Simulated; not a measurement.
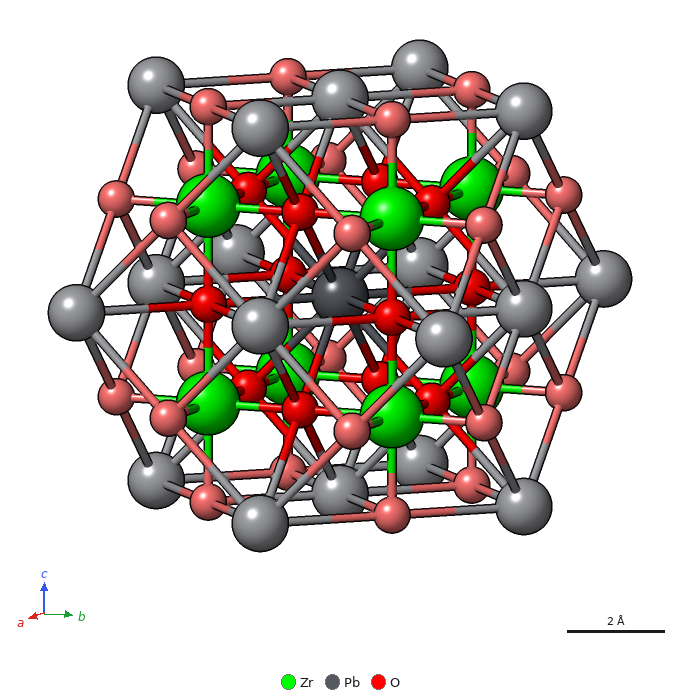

*The structure as given in the input (ball-and-stick view of the cell of the calculation, seen slightly off an axis; neighbours outside the cell are drawn fainter). An atom can appear more than once, as a periodic image.*

Dielectric-response calculation of ZrPbO3

- system: ZrPbO3 (5 atoms in the cell)
- method: DFT, PBE, plane waves, PAW, no spin polarisation

The structure derives from a Materials Project entry. The geometry comes from this level: r2SCAN.

Input file
```yaml
crystal:
  lattice:
    - [4.1595314991, 0.0, 0.0]
    - [0.0, 4.1595314991, 0.0]
    - [0.0, 0.0, 4.1595314991]
  atoms:
    - { symbol: Zr, position: [0.0, 0.0, 0.0] }
    - { symbol: Pb, position: [0.5, 0.5, 0.5] }
    - { symbol: O, position: [0.5, 0.0, 0.0] }
    - { symbol: O, position: [0.0, 0.0, 0.5] }
    - { symbol: O, position: [0.0, 0.5, 0.0] }
kpoints:
  mp_grid: { grid: [6, 6, 6] }
hamiltonian:
  xc: pbe
scf:
  occupations: { method: fixed }
dielectric: {}
```

Launch command:
```bash
dft run input.yaml --threads 4 --pin off --max-ram 5529MiB --backend cpu --events-out ev --progress --plain --runs-dir out
```

Output
```
Engine: dft, aarch64-unknown-linux-gnu
Pseudopotentials: kind: paw
Pseudopotential: Zr, paw, valence charge 12, recommended cutoff 420 eV (normal), Zr.paw
Pseudopotential: Pb, paw, valence charge 14, recommended cutoff 420 eV (normal), Pb.paw
Pseudopotential: O, paw, valence charge 6, recommended cutoff 420 eV (normal), O.paw
Functional definition: PBE
  parameter kappa = 0.804
  parameter beta = 0.06672455060314922
  exchange = pbe_x(kappa = kappa, mu = beta*pi^2/3)
  correlation = pbe_c(beta = beta)
Crystal: 5 atoms, lattice volume = 71.967 Å³
Basis set: ecut = 420 eV, 1365 PW (Γ), exchange–correlation on 60×60×60 points (8 copies of the dense FFT grid, shifted against one another)
Bands: 27, of which v1, the nominal top of the filled ones, is band 22 counted from 1 (21 counted from 0)
Symmetry: 48 space group operations
k-points: 40 of 216 (irreducible under 8 space group operations, time reversal used)
Non-local potential: Zr, projectors of the file, l = 0: 3, l = 1: 2, l = 2: 2, l = 3: 2
Non-local potential: Pb, projectors of the file, l = 0: 2, l = 1: 2, l = 2: 2, l = 3: 2
Non-local potential: O, projectors of the file, l = 0: 2, l = 1: 2, l = 2: 1
PAW form: soft (Blöchl's): semilocal exchange-correlation on the pseudo side does not see the compensation charge
PAW one-centre angular grid: Zr, 590 points (default); XC on 64 Gauss nodes
PAW one-centre angular grid: Pb, 590 points (default); XC on 64 Gauss nodes
PAW one-centre angular grid: O, 110 points (default); XC on 64 Gauss nodes
Initial density: superposition of atomic densities (neutral atoms: chi_scale 0, normalization atom), corrected by the library's trained network
Initial wavefunctions: pseudopotential atomic-orbital guess
Functional: x = pbe(κ = 0.804, μ = 0.2195149727645171), c = pbe(β = 0.06672455060314922)
SCF iter   1: F=—  HF=-17797.244931 eV  |F-HF|=—  |Δ(HF+E_count)|=         —  Δρ=1.44e-3  dr2=2.46e-3  ethr=1.77e-3  ⟨swp⟩=4.9  Hψ=4360  notcnv=0  defer=101
preconditioner: auto → Resta (q_TF=auto, 2.513 Å⁻¹)  ε∞=4.3  [insulator: Δε(μ)=2.401 eV  Ē_g=15.729 eV  n_scr=18 (ndim 8)  ℏωp=28.4 eV  f_vac=0.000  ε∞_Penn≈4.3]
SCF iter   2: F=—  HF=-17797.244472 eV  |F-HF|=—  |Δ(HF+E_count)|=   4.60e-4  Δρ=7.85e-4  dr2=6.95e-4  ethr=5.60e-6  ⟨swp⟩=2.0  Hψ=2370  notcnv=0  defer=114
SCF iter   3: F=—  HF=-17797.244364 eV  |F-HF|=—  |Δ(HF+E_count)|=   1.08e-4  Δρ=4.60e-4  dr2=1.85e-4  ethr=1.58e-6  ⟨swp⟩=2.1  Hψ=1473  notcnv=0  defer=112
SCF iter   4: F=—  HF=-17797.244327 eV  |F-HF|=—  |Δ(HF+E_count)|=   3.69e-5  Δρ=8.83e-5  dr2=4.92e-6  ethr=4.22e-7  ⟨swp⟩=2.1  Hψ=1671  notcnv=0  defer=97
SCF iter   5: F=—  HF=-17797.244327 eV  |F-HF|=—  |Δ(HF+E_count)|=   1.24e-7  Δρ=2.02e-5  dr2=2.93e-7  ethr=1.12e-8  ⟨swp⟩=2.0  Hψ=1759  notcnv=0  defer=41
SCF iter   6: F=—  HF=-17797.244327 eV  |F-HF|=—  |Δ(HF+E_count)|=   1.61e-7  Δρ=3.91e-6  dr2=9.62e-9  ethr=6.67e-10  ⟨swp⟩=2.1  Hψ=1469  notcnv=0  defer=41
SCF iter   7: F=—  HF=-17797.244327 eV  |F-HF|=—  |Δ(HF+E_count)|=   1.46e-8  Δρ=9.92e-7  dr2=5.18e-10  ethr=2.19e-11  ⟨swp⟩=2.3  Hψ=1688  notcnv=0  defer=41
SCF iter   8: F=-17797.244327 eV  HF=-17797.244327 eV  |F-HF|=2.91e-11  |Δ(HF+E_count)|=  7.13e-10  Δρ=2.26e-7  dr2=4.22e-11  ethr=1.00e-12  ⟨swp⟩=8.9  Hψ=3604  notcnv=0
SCF 1 converged in 8 iterations: F = -17797.244327 eV  dr2 = 4.22e-11
  greatest PAW one-centre occupation: 0.995 electrons in one spin orbital (limit 2), on the Zr atom at site 0 (counted from 0), in its partial waves of l = 0
DFPT response loops at Γ: preconditioner auto → none (the input reference at scf.mixing.eps_inf says where Resta's filter doesn't serve); β = 0.50; Broyden in place of MSR1
── the response to a field inside a basis, on 6×6×6 k-points: an SCF that follows is theirs, and a resumed run solves both again ──
Bands: 23, of which v1, the nominal top of the filled ones, is band 22 counted from 1 (21 counted from 0)
k-points: 10 of 216
Initial density: handed on by an earlier stage of this run
Initial wavefunctions: pseudopotential atomic-orbital guess (no wavefunctions were taken with the density)
Eigensolver: Dense (10 Hₖ)
SCF iter   1: F=—  HF=-17797.241165 eV  |F-HF|=—  |Δ(HF+E_count)|=         —  Δρ=4.22e-4  dr2=2.21e-5  ethr=1.00e-1
preconditioner: auto → Resta (q_TF=auto, 2.513 Å⁻¹)  ε∞=4.8  [insulator: Δε(μ)=2.980 eV  Ē_g=14.460 eV  n_scr=18 (ndim 8)  ℏωp=28.4 eV  f_vac=0.000  ε∞_Penn≈4.8]
SCF iter   2: F=—  HF=-17797.241171 eV  |F-HF|=—  |Δ(HF+E_count)|=   5.95e-6  Δρ=1.93e-4  dr2=8.80e-6  ethr=5.03e-8
SCF iter   3: F=—  HF=-17797.241174 eV  |F-HF|=—  |Δ(HF+E_count)|=   2.32e-6  Δρ=9.00e-5  dr2=9.40e-7  ethr=2.00e-8
SCF iter   4: F=-17797.241174 eV  HF=-17797.241174 eV  |F-HF|=3.78e-10  |Δ(HF+E_count)|=   6.77e-7  Δρ=3.46e-6  dr2=6.83e-9  ethr=2.14e-9
SCF 1 converged in 4 iterations: F = -17797.241174 eV  dr2 = 6.83e-9
DFPT response loops at Γ: mixed as the last ones told, above
SCF converged after 8 iterations
Free energy (F): -17797.244327 eV
Harris-Foulkes:  -17797.244327 eV  (|F-HF|=2.91e-11)
Internal energy: -17797.244327 eV  (E = F + TS)
E sigma→0 (E₀):  -17797.244327 eV
Fermi energy:    9.589740 eV
--- Per-component energies (eV) ---
  E_band       = -124.073574
  E_kinetic    = 1147.384031
  E_local      = -2510.754982  (includes V_loc(G=0)·N_el)
  E_nonlocal   = 569.186147
  E_hartree    = 896.466185
  E_xc         = -607.058765
  E_vxc        = -609.663033  (∫ρ·V_xc dr)
  E_paw        = -13828.176900  (= ΣΔE_a)
  E_vpaw       = -513.165534  (= ΣTr[D̂ρ^β])
  E_aug_tail   = 0.007546  (compensation charges beyond the density's cutoff)
  E_ewald      = -3464.297587
  E_smearing   = -0.000000  (= −TS)
  E_closure    = 0.000000  (closes the sum)
  Σ components = -17797.244327   (vs F -17797.244327, Δ=0.00e0)
--- Band table (eV; the first three rows and the last of 40) ---
  k-point 0: bands = ["-37.3598", "-15.5396", "-15.5396", "-15.5396", "-7.1757", "-6.7966", "-6.7966", "-6.1903", "-6.1903", "-6.1903", "-6.0195", "-6.0195", "3.3700", "7.0962", "7.0962", "7.0962", "8.5903", "8.5903", "8.5903", "9.1759", "9.1759", "9.1759", "13.3195", "13.3195", "13.3195", "16.0125", "16.0125"]
  k-point 1: bands = ["-37.3589", "-15.6120", "-15.5380", "-15.5380", "-7.0711", "-6.7566", "-6.6500", "-6.1949", "-6.1949", "-6.1899", "-6.0617", "-5.9747", "3.1435", "7.1214", "7.1214", "7.2219", "8.4149", "8.4149", "8.5282", "8.5999", "9.1357", "9.1357", "13.3306", "13.8188", "13.8188", "14.7412", "15.8825"]
  k-point 2: bands = ["-37.3572", "-15.7498", "-15.5347", "-15.5347", "-6.9472", "-6.6567", "-6.3723", "-6.2041", "-6.2041", "-6.1889", "-6.1660", "-5.7524", "2.7656", "6.3719", "7.1310", "7.1310", "8.1410", "8.1410", "8.4102", "8.9193", "9.1277", "9.1277", "12.9457", "13.3531", "14.5567", "14.5567", "15.8840"]
  k-point 39: bands = ["-37.3494", "-15.7977", "-15.7977", "-15.7977", "-6.4154", "-6.4154", "-6.4154", "-6.1627", "-6.1627", "-5.3330", "-5.3330", "-5.3330", "3.6410", "5.1051", "5.1051", "5.1051", "5.7319", "5.7319", "6.0995", "9.5660", "9.5660", "9.5660", "15.2443", "15.2443", "15.2443", "16.7672", "16.7672"]
--- Dielectric response (ions clamped): 3 representative field directions + reference, inside a basis on a mesh of 216 k-points (Σ response iterations 15) ---
  ε∞ (high-frequency dielectric tensor):
        6.812743     0.000000     0.000000
        0.000000     6.812743     0.000000
        0.000000     0.000000     6.812743
  Born effective charges Z* (e; rows j = field, columns β = displacement):
    site 0:
         5.93102   -0.00000   -0.00000
        -0.00000    5.93102    0.00000
        -0.00000    0.00000    5.93102
    site 1:
         3.90000    0.00000    0.00000
         0.00000    3.90000    0.00000
        -0.00000    0.00000    3.90000
    site 2:
        -4.90169   -0.00000   -0.00000
        -0.00000   -2.46466    0.00000
        -0.00000    0.00000   -2.46466
    site 3:
        -2.46466    0.00000   -0.00000
        -0.00000   -2.46466   -0.00000
        -0.00000    0.00000   -4.90169
    site 4:
        -2.46466    0.00000   -0.00000
         0.00000   -4.90169    0.00000
         0.00000    0.00000   -2.46466
  Z* charge neutrality: 1.364e-2 e pre-enforcement
  solved inside a basis spanned on kpoints, on 6×6×6 k-points, its susceptibility summed on 10×10×10: ε∞ is read to err by 2.6e-2, Z* by 4.2e-2 e (field_mesh: kpoints solves on kpoints); Z* is corrected for what the basis lacks
```

Key numbers

```json
{"quantity": "outcome", "value": "converged"}
{"quantity": "space group (tolerance 0.01 Å)", "value": "Pm-3m (221)"}
{"quantity": "electrons treated", "value": "44"}
{"quantity": "free energy", "value": "−17797.2443 eV"}
{"quantity": "Fermi energy", "value": "9.590 eV"}
{"quantity": "gap on the k-point mesh", "value": "2.39 eV"}
{"quantity": "ε∞ (xx, yy, zz)", "value": "6.81, 6.81, 6.81"}
{"quantity": "Born charges (mean of the diagonal)", "value": "Zr1 (5.93 e); Pb2 (3.90 e); all 3 O atoms (−3.28 e)"}
{"quantity": "hardware", "value": "4 threads of Arm Neoverse V1, 24 GiB of memory available, shared host"}
{"quantity": "wall time", "value": "22 s (CPU time 71 s)"}
{"quantity": "peak memory", "value": "0.63 GiB"}
```

Remarks

Spin–orbit coupling is left out, which matters for Pb.
